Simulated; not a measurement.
**Single-point calculation of CH₄SSi**

The run: single-point calculation of CH₄SSi. Method and program: RKS PBE0-D4/def2-TZVPP.

The geometry comes from this level: PBE0-D4/def2-TZVP.

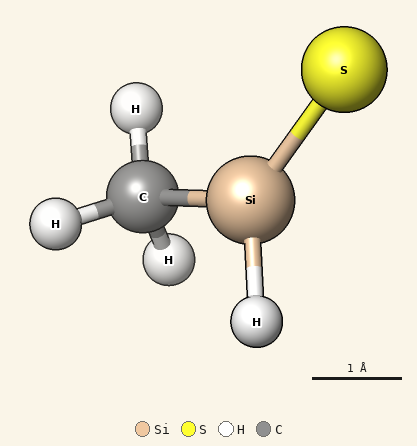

Fig. 1: The structure as given in the input (ball-and-stick view, seen at a tilt). Bond lengths as drawn: C–H 1.09 Å, C–Si 1.85 Å, H–Si 1.49 Å and S–Si 1.94 Å.

### Input
```yaml
crystal:
  periodic: [false, false, false]
  atoms:
    - {symbol: Si, position_ang: [-0.734397, 0.520094, -0.073456]}
    - {symbol: S, position_ang: [-2.137827, -0.615219, -0.788577]}
    - {symbol: H, position_ang: [-0.477784, 1.901469, -0.564149]}
    - {symbol: C, position_ang: [0.466772, 0.103736, 1.274337]}
    - {symbol: H, position_ang: [1.490785, 0.189530, 0.897297]}
    - {symbol: H, position_ang: [0.302536, -0.904883, 1.652582]}
    - {symbol: H, position_ang: [0.365648, 0.821550, 2.094522]}
basis:
  gaussian: {orbitals: def2-TZVPP}
hamiltonian: {xc: pbe0, dispersion: d4}
output: {orbitals: {seedname: orbitals}}
```

Run on 8 threads of Arm Neoverse V1, 23 GiB of memory available, shared host.

Launched with:
```bash
dft run in.yaml --threads 8 --pin off --events-out ev --progress --plain --max-ram 19148MiB
```

### Log
```
Functional definition: PBE0
  name "PBE0"
  cite "Adamo & Barone, J. Chem. Phys. 110, 6158 (1999) doi:10.1063/1.478522"
  cite "Perdew, Burke & Ernzerhof, Phys. Rev. Lett. 77, 3865 (1996) doi:10.1103/PhysRevLett.77.3865"
  parent pbe
  parameter a = 0.25
  parameter kappa = 0.804
  parameter beta = 0.06672455060314922
  exchange = (1 - a)*pbe_x(kappa = kappa, mu = beta*pi^2/3) + a*exact_x
  correlation = pbe_c(beta = beta)
1022 factors; their error is unknown
mean field evaluation 1: about -19802.9130 eV, gradient 4.9e1 eV
mean field evaluation 2: about -19801.4350 eV, gradient 5.1e1 eV
mean field evaluation 4: about -19808.2580 eV, gradient 2.9e0 eV
mean field evaluation 8: about -19808.2822 eV, gradient 1.8e-2 eV
mean field -19808.30388052 eV, -727.9417410585 hartree, gradient 6.4e-5 eV, S^2 0.000000; 0 other end points of the search recorded, 0 dependent functions left out
reference -19808.30390763 eV, -727.9417420546 hartree; 20, 20 occupied and 151, 151 virtual orbitals, 1022 factors
Total energy: -19808.42484939 eV, -727.9461865825 hartree
```

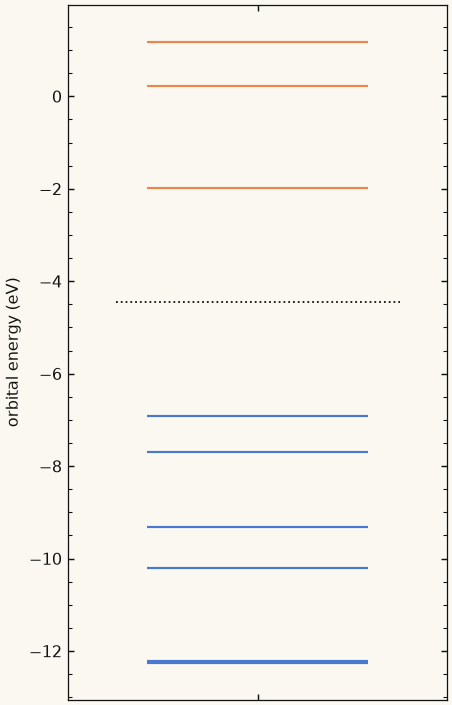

Fig. 2: Orbital energies near the frontier; the dotted line parts filled from empty levels, and levels within 0.02 eV of each other stand side by side. Highest filled −6.92 eV, lowest empty −1.99 eV, 4.93 eV apart.

### Results in brief

- outcome: converged
- total energy: −19808.4248 eV
- mean-field energy: −19808.3039 eV
- dispersion energy: −0.1209 eV
- SCF solution under orbital rotations: stable
- HOMO: −6.92 eV
- LUMO: −1.99 eV
- wall time: 1.7 s (CPU time 6.1 s)
- peak memory: 0.54 GiB
